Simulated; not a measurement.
# Screening in BiTeI (P3m1)

How strongly does BiTeI (P3m1) screen? Routes: perturbation theory, a sum over states and the RPA step of G0W0.

Main program and level: unnamed code; linear response on LDA, plane waves, PAW.

In doubt: the program warns that the response may not be converged on this k-mesh (step 2), which bears on dielectric and field responses.

## 1. The structure

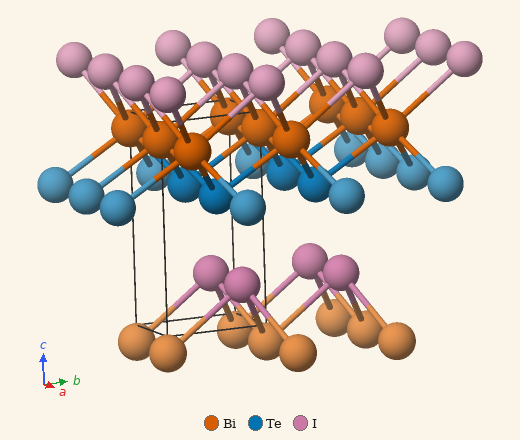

Start, viewed slightly off an axis; bismuth orange, tellurium blue, iodine pink. 2×2×1 cells are drawn. Some periodic images of atoms are drawn too.

Geometry: measured lattice cell, ions relaxed with LDA; the structure entry is the Materials Project's. The runs that relaxed it are not among those shown. Spin-orbit coupling is left out unless a step names it.

## 2. Response to a homogeneous field

ε∞ sets how strongly the crystal screens. Perturbation theory gives it with local fields and without a sum over empty bands.

This step: dielectric response by perturbation theory, LDA, plane waves, PAW; PAW set soft_1.

Input file input.yaml:

```yaml
crystal:
  lattice:
    - [4.3391, 0.0, 0.0]
    - [-2.16955, 3.757771, 0.0]
    - [0.0, 0.0, 6.854]
  atoms:
    - { symbol: Bi, position: [0.0, 0.0, 0.921036962] }
    - { symbol: Te, position: [0.6666666667, 0.3333333333, 0.6749445751] }
    - { symbol: I, position: [0.3333333333, 0.6666666667, 0.2233184529] }
kpoints:
  mp_grid: { grid: [6, 6, 4] }
hamiltonian:
  xc: lda
  pseudopotentials: { kind: paw, paw: { folder: soft_1 }, xc_functional: pbe }
scf:
  occupations: { method: fixed }
dielectric: {}
```

Run with:

```
$ dft run input.yaml --threads 3 --pin off --max-ram 92160MiB --backend cuda --events-out ev --progress --plain --runs-dir out --devices 1 --max-vram 13GiB
```

Numbers of over 12 decimals in the logs are rounded to 6 here.

The program printed:

```text
GPUs: using 1 of 1 available (devices: 1).
Engine: dft, x86_64-unknown-linux-gnu
Pseudopotentials: kind: paw
Pseudopotential: Bi, paw, valence charge 15, recommended cutoff 420 eV (normal), soft_1/Bi.paw
Pseudopotential: Te, paw, valence charge 16, recommended cutoff 420 eV (normal), soft_1/Te.paw
Pseudopotential: I, paw, valence charge 17, recommended cutoff 420 eV (normal), soft_1/I.paw
Functional definition: SPW92
  exchange = slater_x
  correlation = pw_c
device memory: the entry about to start is reckoned to put 2.1 GiB on a device that reports 59.0 GiB free (of which the cap on the GPU budget leaves the run 13.0 GiB)
GPU FFT provider: cuFFT
GPU libraries: cuBLAS 13.8.2, cuFFT 12.4.0, cuSOLVER 12.3.4
Crystal: 3 atoms, lattice volume = 111.757 Å³
Basis set: ecut = 420 eV, 2213 PW (Γ), exchange–correlation on 60×60×96 points (8 copies of the dense FFT grid, shifted against one another)
Bands: 29, of which v1, the nominal top of the filled ones, is band 24 counted from 1 (23 counted from 0)
Symmetry: 6 space group operations
k-points: 47 of 144 (irreducible under 2 space group operations, time reversal used)
Non-local potential: Bi, projectors of the file, l = 0: 2, l = 1: 2, l = 2: 2, l = 3: 1
Non-local potential: Te, projectors of the file, l = 0: 2, l = 1: 2, l = 2: 2, l = 3: 1
Non-local potential: I, projectors of the file, l = 0: 2, l = 1: 2, l = 2: 2, l = 3: 1
PAW form: soft (Blöchl's): semilocal exchange-correlation on the pseudo side does not see the compensation charge
PAW frozen core: Bi, regenerated for the run's functional, and the local potential with it (the file was generated under x = pbe(κ = 0.804, μ = 0.219515), c = pbe(β = 0.066725))
PAW frozen core: Te, regenerated for the run's functional, and the local potential with it (the file was generated under x = pbe(κ = 0.804, μ = 0.219515), c = pbe(β = 0.066725))
PAW frozen core: I, regenerated for the run's functional, and the local potential with it (the file was generated under x = pbe(κ = 0.804, μ = 0.219515), c = pbe(β = 0.066725))
PAW one-centre angular grid: Bi, 590 points (default); XC on 64 Gauss nodes
PAW one-centre angular grid: Te, 590 points (default); XC on 64 Gauss nodes
PAW one-centre angular grid: I, 590 points (default); XC on 64 Gauss nodes
Initial density: superposition of atomic densities (chi_scale 0.1, normalization cell, long waves kept (reshape's long-wave potential 0.16 eV rms))
Initial wavefunctions: pseudopotential atomic-orbital guess
GPU buffer pool allocated for 43200 grid points (all kernels)
GPU transforms: local potential and band sums: pruned to the plane-wave sphere, on 30×30×45
Functional: x = slater, c = lda
SCF iter   1: F=—  HF=-26274.074724 eV  |F-HF|=—  |Δ(HF+E_count)|=         —  Δρ=4.55e-2  dr2=1.19e1  ethr=3.10e-3  ⟨swp⟩=5.0  Hψ=5054  notcnv=0  defer=114
preconditioner: auto → Resta (q_TF=auto, 2.370 Å⁻¹)  ε∞=3.8  [insulator: Δε(μ)=1.020 eV  Ē_g=8.850 eV  n_scr=22 (ndim 8)  ℏωp=14.9 eV  f_vac=0.036  ε∞_Penn≈3.8]
SCF iter   2: F=—  HF=-26272.026634 eV  |F-HF|=—  |Δ(HF+E_count)|=    2.05e0  Δρ=1.09e-2  dr2=1.19e-1  ethr=3.10e-3  ⟨swp⟩=4.6  Hψ=3290  notcnv=0  defer=114
SCF iter   3: F=—  HF=-26272.030696 eV  |F-HF|=—  |Δ(HF+E_count)|=   4.06e-3  Δρ=6.33e-3  dr2=3.82e-2  ethr=2.48e-4  ⟨swp⟩=2.3  Hψ=2492  notcnv=0  defer=133
SCF iter   4: F=—  HF=-26272.036966 eV  |F-HF|=—  |Δ(HF+E_count)|=   6.27e-3  Δρ=7.60e-4  dr2=7.59e-4  ethr=7.96e-5  ⟨swp⟩=2.0  Hψ=1841  notcnv=0  defer=138
SCF iter   5: F=—  HF=-26272.036974 eV  |F-HF|=—  |Δ(HF+E_count)|=   8.02e-6  Δρ=2.11e-4  dr2=1.10e-4  ethr=1.58e-6  ⟨swp⟩=2.3  Hψ=2294  notcnv=0  defer=138
SCF iter   6: F=—  HF=-26272.036913 eV  |F-HF|=—  |Δ(HF+E_count)|=   6.06e-5  Δρ=8.07e-5  dr2=2.56e-5  ethr=2.30e-7  ⟨swp⟩=2.2  Hψ=1757  notcnv=0  defer=137
SCF iter   7: F=—  HF=-26272.036921 eV  |F-HF|=—  |Δ(HF+E_count)|=   8.18e-6  Δρ=2.38e-5  dr2=1.37e-6  ethr=5.34e-8  ⟨swp⟩=2.0  Hψ=1540  notcnv=0  defer=124
SCF iter   8: F=—  HF=-26272.037098 eV  |F-HF|=—  |Δ(HF+E_count)|=   1.77e-4  Δρ=6.31e-6  dr2=6.68e-8  ethr=2.85e-9  ⟨swp⟩=2.2  Hψ=1999  notcnv=0  defer=100
SCF iter   9: F=—  HF=-26272.037098 eV  |F-HF|=—  |Δ(HF+E_count)|=   1.38e-8  Δρ=1.52e-6  dr2=6.46e-9  ethr=1.39e-10  ⟨swp⟩=2.0  Hψ=2123  notcnv=0  defer=100
SCF iter  10: F=—  HF=-26272.037098 eV  |F-HF|=—  |Δ(HF+E_count)|=  6.08e-10  Δρ=4.41e-7  dr2=3.70e-10  ethr=1.35e-11  ⟨swp⟩=2.5  Hψ=2153  notcnv=0  defer=100
SCF iter  11: F=-26272.037098 eV  HF=-26272.037098 eV  |F-HF|=1.09e-11  |Δ(HF+E_count)|=  4.00e-11  Δρ=1.54e-7  dr2=4.27e-11  ethr=1.00e-12  ⟨swp⟩=14.1  Hψ=7694  notcnv=0
SCF 1 converged in 11 iterations: F = -26272.037098 eV  dr2 = 4.27e-11
  greatest PAW one-centre occupation: 0.999 electrons in one spin orbital (limit 2), on the I atom at site 2 (counted from 0), in its partial waves of l = 2
the response reads at least the filled bands of the reference SCF and the lowest empty band at each k-point, and that SCF's band table does not vouch for those bands. The notice of the band table in this run's record says why
device memory: the entry about to start is reckoned to put 0.1 GiB on a device that reports 55.6 GiB free (of which the cap on the GPU budget leaves the run 13.0 GiB)
device memory: the entry about to start is reckoned to put 1.2 GiB on a device that reports 55.1 GiB free (of which the cap on the GPU budget leaves the run 12.9 GiB)
DFPT response loops at Γ: preconditioner auto → Resta (q_TF=auto, 2.370 Å⁻¹)  ε∞=7.3 (no band partly filled); β = 1.00, the filter's whole step (`scf.mixing.beta` (0.50) is not read by the response loops at its default; to damp them type it under 1.00, their step now; it binds the ground state too); Broyden in place of MSR1
── the response to a field inside a basis, on 6×6×4 k-points: an SCF that follows is theirs, and a resumed run solves both again ──
device memory: the entry about to start is reckoned to put 0.3 GiB on a device that reports 64.5 GiB free (of which the cap on the GPU budget leaves the run 12.9 GiB)
GPU FFT provider: cuFFT
GPU libraries: cuBLAS 13.8.2, cuFFT 12.4.0, cuSOLVER 12.3.4
Bands: 25, of which v1, the nominal top of the filled ones, is band 24 counted from 1 (23 counted from 0)
k-points: 42 of 144 (irreducible under 2 space group operations, time reversal used)
Initial density: handed on by an earlier stage of this run
Initial wavefunctions: pseudopotential atomic-orbital guess (no wavefunctions were taken with the density)
GPU buffer pool allocated for 43200 grid points (all kernels)
GPU transforms: band sums: pruned to the plane-wave sphere, on 30×30×45
Eigensolver: Dense (42 Hₖ)
SCF iter   1: F=—  HF=-26272.016533 eV  |F-HF|=—  |Δ(HF+E_count)|=         —  Δρ=2.23e-4  dr2=5.12e-5  ethr=1.00e-1
preconditioner: auto → Resta (q_TF=auto, 2.370 Å⁻¹)  ε∞=5.3  [insulator: Δε(μ)=1.310 eV  Ē_g=7.179 eV  n_scr=22 (ndim 8)  ℏωp=14.9 eV  f_vac=0.045  ε∞_Penn≈5.3]
SCF iter   2: F=—  HF=-26272.016523 eV  |F-HF|=—  |Δ(HF+E_count)|=   1.00e-5  Δρ=1.17e-4  dr2=1.24e-5  ethr=1.07e-7
SCF iter   3: F=—  HF=-26272.016520 eV  |F-HF|=—  |Δ(HF+E_count)|=   2.73e-6  Δρ=1.58e-5  dr2=3.08e-7  ethr=2.58e-8
SCF iter   4: F=-26272.016520 eV  HF=-26272.016520 eV  |F-HF|=2.31e-9  |Δ(HF+E_count)|=   1.61e-9  Δρ=4.30e-6  dr2=2.92e-8  ethr=6.41e-10
SCF 1 converged in 4 iterations: F = -26272.016520 eV  dr2 = 2.92e-8
device memory: the entry about to start is reckoned to put 0.1 GiB (of the 0.2 GiB reckoned in all, the device holds 0.1 GiB already) on a device that reports 58.2 GiB free (of which the cap on the GPU budget leaves the run 12.9 GiB)
device memory: the entry about to start is reckoned to put 1.9 GiB on a device that reports 56.4 GiB free (of which the cap on the GPU budget leaves the run 12.8 GiB)
DFPT response loops at Γ: preconditioner auto → Resta (q_TF=auto, 2.370 Å⁻¹)  ε∞=6.8 (no band partly filled); β = 1.00, the filter's whole step (`scf.mixing.beta` (0.50) is not read by the response loops at its default; to damp them type it under 1.00, their step now; it binds the ground state too); Broyden in place of MSR1
WARN: field response: inside a basis, on 6×6×4 points, no mesh in reach settles it: take ε∞, Z* and everything formed from them with what they may err, as stated (eps_inf_uncertainty, zstar_uncertainty_e), and compare with field_mesh: kpoints on a denser kpoints.mp_grid
SCF converged after 11 iterations
Free energy (F): -26272.037098 eV
Harris-Foulkes:  -26272.037098 eV  (|F-HF|=1.09e-11)
Internal energy: -26272.037098 eV  (E = F + TS)
E sigma→0 (E₀):  -26272.037098 eV
Fermi energy:    7.035829 eV
--- Per-component energies (eV) ---
  E_band       = -782.181089
  E_kinetic    = 586.104333
  E_local      = -5366.484673  (includes V_loc(G=0)·N_el)
  E_nonlocal   = 605.248785
  E_hartree    = 2381.281162
  E_xc         = -381.072865
  E_vxc        = -346.267527  (∫ρ·V_xc dr)
  E_paw        = -19495.473985  (= ΣΔE_a)
  E_vpaw       = -1023.342260  (= ΣTr[D̂ρ^β])
  E_aug_tail   = -0.002174  (compensation charges beyond the density's cutoff)
  E_ewald      = -4603.092693
  E_core_change = 1.455012  (= ΣΔE_core)
  E_smearing   = -0.000000  (= −TS)
  E_closure    = 0.000000  (closes the sum)
  Σ components = -26272.037098   (vs F -26272.037098, Δ=0.00e0)
--- Band table (eV; the first three rows and the last of 47) ---
  k-point 0: bands = [... 20 lower, 5.7101, 6.1979, 6.1979, 6.2758, 8.6018, 9.1441, 9.1441, 12.9339, ... 1 higher]
  k-point 1: bands = [... 20 lower, 5.6506, 6.3144, 6.3144, 6.6821, 8.3961, 9.0008, 9.0008, 12.7511, ... 1 higher]
  k-point 2: bands = [... 20 lower, 5.6060, 6.4215, 6.4215, 7.0358, 8.1502, 8.8580, 8.8580, 12.4895, ... 1 higher]
  k-point 46: bands = [... 20 lower, 4.1591, 5.1812, 5.8741, 6.5396, 9.2339, 9.8340, 10.3825, 12.0001, ... 1 higher]
--- Dielectric response (ions clamped): 3 representative field directions + reference, inside a basis on a mesh of 144 k-points (Σ response iterations 18) ---
  ε∞ (high-frequency dielectric tensor):
       14.562698     0.000000     0.000000
       -0.000000    14.562698     0.000000
        0.000000     0.000000     9.264719
  Born effective charges Z* (e; rows j = field, columns β = displacement):
    site 0:
         5.49503   -0.00000    0.00000
         0.00000    5.49503   -0.00000
         0.00000   -0.00000    1.72139
    site 1:
        -2.73229   -0.00000   -0.00000
        -0.00000   -2.73229    0.00000
         0.00000    0.00000    0.03254
    site 2:
        -2.76274    0.00000    0.00000
        -0.00000   -2.76274   -0.00000
         0.00000   -0.00000   -1.75393
  Z* charge neutrality: 1.034e-2 e pre-enforcement
  solved inside a basis spanned on kpoints, on 6×6×4 k-points, which do not settle them: ε∞ is read to err by 4.9e0, Z* by 2.0e0 e (field_mesh: kpoints solves on kpoints); Z* is corrected for what the basis lacks
```

Wall time 44 s (1 × NVIDIA H100 80GB HBM3 (shared by 6 runs) with 3 threads of AMD EPYC 7R13 (Zen 3), shared host); peak memory 1.6 GiB.

This step gave:

```yaml
stated_error_of_eps_infinity: 4.9
```

One over ε∞ averages 0.08, well under the quarter of exact exchange in PBE0, which by this rule of thumb may open the gap too far.

High-frequency dielectric tensor:

```
14.56  0.00  0.00
 0.00 14.56  0.00
 0.00  0.00  9.26
```

Born effective charge (e), principal values of the symmetric part by kind of site:

```tsv
atom	atoms with these values	low	middle	high	mean
Bi1	1	1.72	5.50	5.50	4.24
Te2	1	-2.73	-2.73	0.03	-1.81
I3	1	-2.76	-2.76	-1.75	-2.43
```

In full for I3:

```
-2.76  0.00  0.00
 0.00 -2.76  0.00
 0.00  0.00 -1.75
```

## 3. Independent-particle spectrum

The independent-particle spectrum shows where the oscillator strength lies, before excitons and local fields.

This step: independent-particle optics on LDA, plane waves, PAW; PAW set soft_1.

input.yaml, as its differences from that of step 2:

```diff
@@ -16,2 +16,4 @@
   occupations: { method: fixed }
-dielectric: {}
+  n_extra_bands: 76
+output:
+  optics: { e_range: [0, 25], de: 0.1, sigma: 0.2 }
```

The program printed:

```text
[...]
GPUs: using 1 of 1 available (devices: 1).
[...]
GPU FFT provider: cuFFT
GPU libraries: cuBLAS 13.8.2, cuFFT 12.4.0, cuSOLVER 12.3.4
Crystal: 3 atoms, lattice volume = 111.757 Å³
Basis set: ecut = 420 eV, 2213 PW (Γ)
Bands: 100, of which v1, the nominal top of the filled ones, is band 24 counted from 1 (23 counted from 0)
Symmetry: 6 space group operations
[...]
k-points: 24 of 144 (time reversal used)
[...]
GPU buffer pool allocated for 43200 grid points (all kernels)
[...]
SCF iter   1: F=—  HF=-26274.077392 eV  |F-HF|=—  |Δ(HF+E_count)|=         —  Δρ=4.57e-2  dr2=1.20e1  ethr=3.10e-3  ⟨swp⟩=5.0  Hψ=8340  notcnv=0  defer=1764
[...]
SCF iter  14: F=-26272.037097 eV  HF=-26272.037097 eV  |F-HF|=3.64e-12  |Δ(HF+E_count)|=  3.64e-11  Δρ=5.34e-8  dr2=5.24e-12  ethr=1.00e-12  ⟨swp⟩=16.7  Hψ=25701  notcnv=0
SCF 1 converged in 14 iterations: F = -26272.037097 eV  dr2 = 5.24e-12
[...]
Optics k sum: 0 of 24 k-points
Optics k sum: 2 of 24 k-points
[...]
Optics k sum: 24 of 24 k-points
[...]
SCF converged after 14 iterations
Free energy (F): -26272.037097 eV
[...]
Internal energy: -26272.037097 eV  (E = F + TS)
E sigma→0 (E₀):  -26272.037097 eV
Fermi energy:    7.035828 eV
[...]
--- Band table (eV; the first three rows and the last of 24) ---
  k-point 0: bands = [... 20 lower, 5.7101, 6.1979, 6.1979, 6.2758, 8.6018, 9.1441, 9.1441, 12.9339, ... 72 higher]
  k-point 1: bands = [... 20 lower, 5.6506, 6.3144, 6.3144, 6.6821, 8.3961, 9.0008, 9.0008, 12.7511, ... 72 higher]
  k-point 2: bands = [... 20 lower, 5.6060, 6.4215, 6.4215, 7.0358, 8.1502, 8.8580, 8.8580, 12.4895, ... 72 higher]
  k-point 23: bands = [... 20 lower, 3.3695, 6.0452, 6.2721, 6.6014, 8.9987, 9.4973, 9.9594, 13.6490, ... 72 higher]
```

Wall time 3 min (1 × NVIDIA H100 80GB HBM3 (shared by 6 runs) with 3 threads); peak memory 1.5 GiB; 6.5 min of CPU time.

This step gave:

```
ε∞ without local fields (xx, yy, zz)                                   : 15.85, 15.85, 13.83
electrons in the f-sum (xx, yy, zz)                                    : 46.84, 46.84, 47.03
bands in the explicit sum (the static value is completed to all bands) : 100
```

The sum gives ε∞ = 15.85 and 13.83 without local fields.

The ε₂ has structure finer than the step of the table below, so its rows give means over 2 eV, whole bins alone (the curve runs from 0 to 25 eV). Peaks (eV: height): xx=yy 2.5: 29.5, 7.2: 6.32; zz 3.3: 30.8, 7.7: 5.60.

Independent particles, no local fields, Gaussian width 0.2 eV. ε₂ against photon energy; means over each step:

```tsv
photon energy (eV)	xx=yy	zz
2	16.4	10.2
4	11.0	15.7
6	2.49	2.22
8	4.06	4.12
10	1.91	2.03
12	1.10	0.967
14	0.742	0.724
16	0.416	0.366
18	0.271	0.231
20	0.172	0.173
22	0.119	0.110
24	0.175	0.179
```

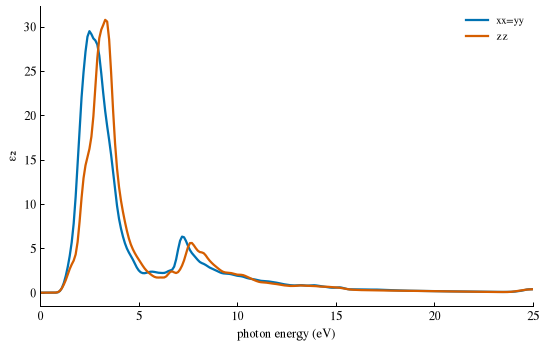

ε₂, plotted against photon energy.

Independent particles, no local fields, Gaussian width 0.2 eV. Table of loss function by photon energy; read off at these points:

```tsv
photon energy (eV)	xx=yy	zz
0.0	0	0
1.0	5.1e-4	8.0e-4
2.0	0.0167	0.0131
3.0	0.0373	0.0286
4.0	0.0575	0.0469
5.0	0.141	0.0991
6.0	0.438	0.411
7.0	0.159	0.329
8.0	0.228	0.205
9.0	0.319	0.259
10.0	0.415	0.367
11.0	0.522	0.435
12.0	0.667	0.671
13.0	1.07	1.12
14.0	1.12	1.21
15.0	1.69	1.53
16.0	2.67	3.13
16.3	2.57	3.34
17.0	2.32	2.71
18.0	2.02	1.68
19.0	1.24	1.11
20.0	0.741	0.717
21.0	0.488	0.464
22.0	0.325	0.303
23.0	0.201	0.168
24.0	0.145	0.153
25.0	0.490	0.499
```

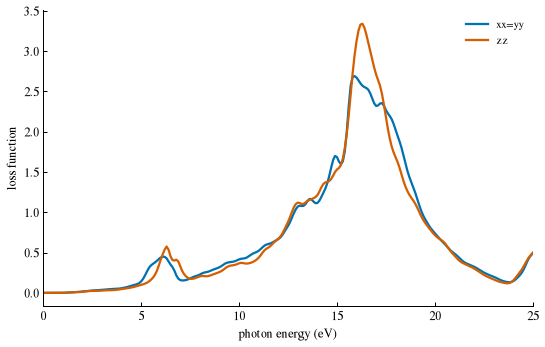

Loss function against photon energy.

## 4. RPA screening from the G0W0 run

Now the one-shot GW correction: screening in the RPA, then the self-energy of the levels asked for. This step takes PAW set soft_1 files.

This step: G0W0 on LDA, plane waves, PAW; PAW set soft_1.

input.yaml, the sections that differ from step 3:

```yaml
kpoints:
  mp_grid: { grid: [6, 6, 2] }
scf:
  occupations: { method: fixed }
gw:
  n_empty_bands: 717
  ecut_chi: 200.0
  qp_bands: [v2, c2]
  qp_kpoints: band_edges
  screening: { model: contour_deformation }
# crystal, hamiltonian: as in step 3
# output: removed
```

The program printed:

```text
GPUs: using 1 of 1 available (devices: 1).
[...]
GPU FFT provider: cuFFT
GPU libraries: cuBLAS 13.8.2, cuFFT 12.4.0, cuSOLVER 12.3.4
Crystal: 3 atoms, lattice volume = 111.757 Å³
Basis set: ecut = 420 eV, 2213 PW (Γ)
Bands: 29, of which v1, the nominal top of the filled ones, is band 24 counted from 1 (23 counted from 0)
Symmetry: 6 space group operations
[...]
k-points: 14 of 72 (time reversal used)
[...]
1    26      8.8585   -10.0693    -3.3513   -13.6141  0.7601     9.0526     9.0520  root
[...]
13    23      6.2733   -16.3692     1.3812   -14.5103  0.7325     5.7895     5.7956  root
    13    24      6.6020   -16.3530     0.9599   -14.9575  0.7431     6.1622     6.1664  root
    13    25      8.9993    -8.9079    -3.5866   -12.6878  0.7635     9.1931     9.1925  root
    13    26      9.4981    -9.1231    -3.8411   -13.1968  0.7577     9.7318     9.7306  root
[key lines of the parts left out:]
SCF converged after 8 iterations
Free energy (F): -26272.032416 eV
Fermi energy:    7.036900 eV
```

It took 72 s on 1 × NVIDIA H100 80GB HBM3 (shared by 6 runs) with 3 threads; peak memory 2.6 GiB.

Numbers from this step:

- bands summed: 741
- RPA ε∞ on this mesh (eigenvalues): 9.555, 13.93, 13.93
- plane waves in the screening matrix: 711
- G0W0 gap on the mesh: 1.600 eV
- k of the valence top: 0, 0, -0.5
- k of the conduction bottom: 0, 0, -0.5
- starting gap on the mesh: 1.113 eV
- least direct G0W0 gap on the computed points: 1.600 eV

The gap on the mesh goes from 1.11 eV to 1.60 eV, a correction of +0.49 eV. Between the two edge states, bare exchange in place of the xc potential would open the gap by 3.93 eV, and correlation takes back 3.44 eV.

Mean over the mesh in bins of 0.25 1/Å. Static inverse dielectric function, diagonal against length of q+G:

```tsv
length of q+G (Å⁻¹)	static inverse dielectric function, diagonal
0.28	0.105
1.04	0.351
1.76	0.589
2.50	0.751
3.26	0.852
4.25	0.934
5.00	0.962
5.76	0.977
6.50	0.987
7.18	0.992
```

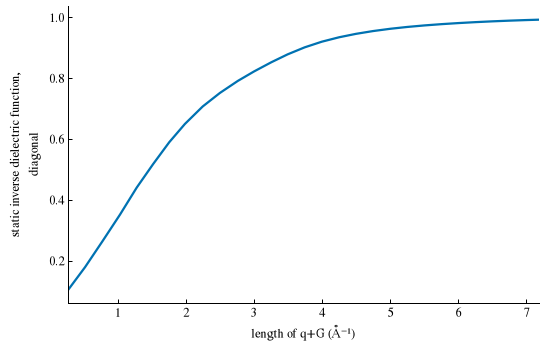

Static inverse dielectric function, diagonal, plotted against length of q+G.

## 5. The values together

Times are wall times on 1 × NVIDIA H100 80GB HBM3 (shared by 6 runs) with 3 threads of AMD EPYC 7R13 (Zen 3), shared host, good to a factor of about two.

```tsv
method	mesh	ε∞, low	middle	high	mean	time
perturbation theory (local fields and xc kernel)	6×6×4 (response on 144 points)	9.26	14.56	14.56	12.80	44 s
sum over states (no local fields)	6×6×4	13.83	15.85	15.85	15.18	3 min
RPA with local fields, on the GW mesh	6×6×2	9.55	13.93	13.93	12.47	72 s
```

## 6. Summary of results

| Item | Value |
| --- | --- |
| perturbation theory (local fields and xc kernel) | 9.26, 14.56, 14.56 |
| sum over states (no local fields) | 13.83, 15.85, 15.85 |
| RPA with local fields, on the GW mesh | 9.55, 13.93, 13.93 |

What this shows: Mean Born effective charge: Bi1 4.24, Te2 -1.81, I3 -2.43 e. The most distinct maxima of the ε₂ (xx=yy) lie at 2.5 and 7.2 eV, the highest at 2.5 eV. The loss function (xx=yy) has its highest peak at 15.9 eV. The sum without local fields gives 15.18 in the mean against 12.80 by perturbation theory; local fields lower ε∞ and the xc kernel gives part of it back, though the sum also carries the error of its own mesh. The RPA values on the 6×6×2 mesh average 0.97 times those of perturbation theory (means 12.47 and 12.80, which can hide unlike anisotropies). Without the xc kernel RPA should lie a little lower, and the mean does, by little. Ions are clamped, so the lattice part of the static constant is not in these numbers.

[Paths, hosts, dates, memory and timing lines, banners, echoed tables and standing remarks are left out of the program output.]

[Logs are printed without paths, hosts, clocks, repeated set-up lines and the standing remarks that a program may print on its own settings, such as how far it seeks lower states.]

[Runs of the session that timed out or met a known fault of the program may be left out.]

[Cells called generated may have been cut or substituted from an entry of the Crystallography Open Database or the Materials Project.]

[Hosts, paths, dates, database ids (printed as entryN), source tags and the programs' standing remarks are cut or masked in the printed files.]
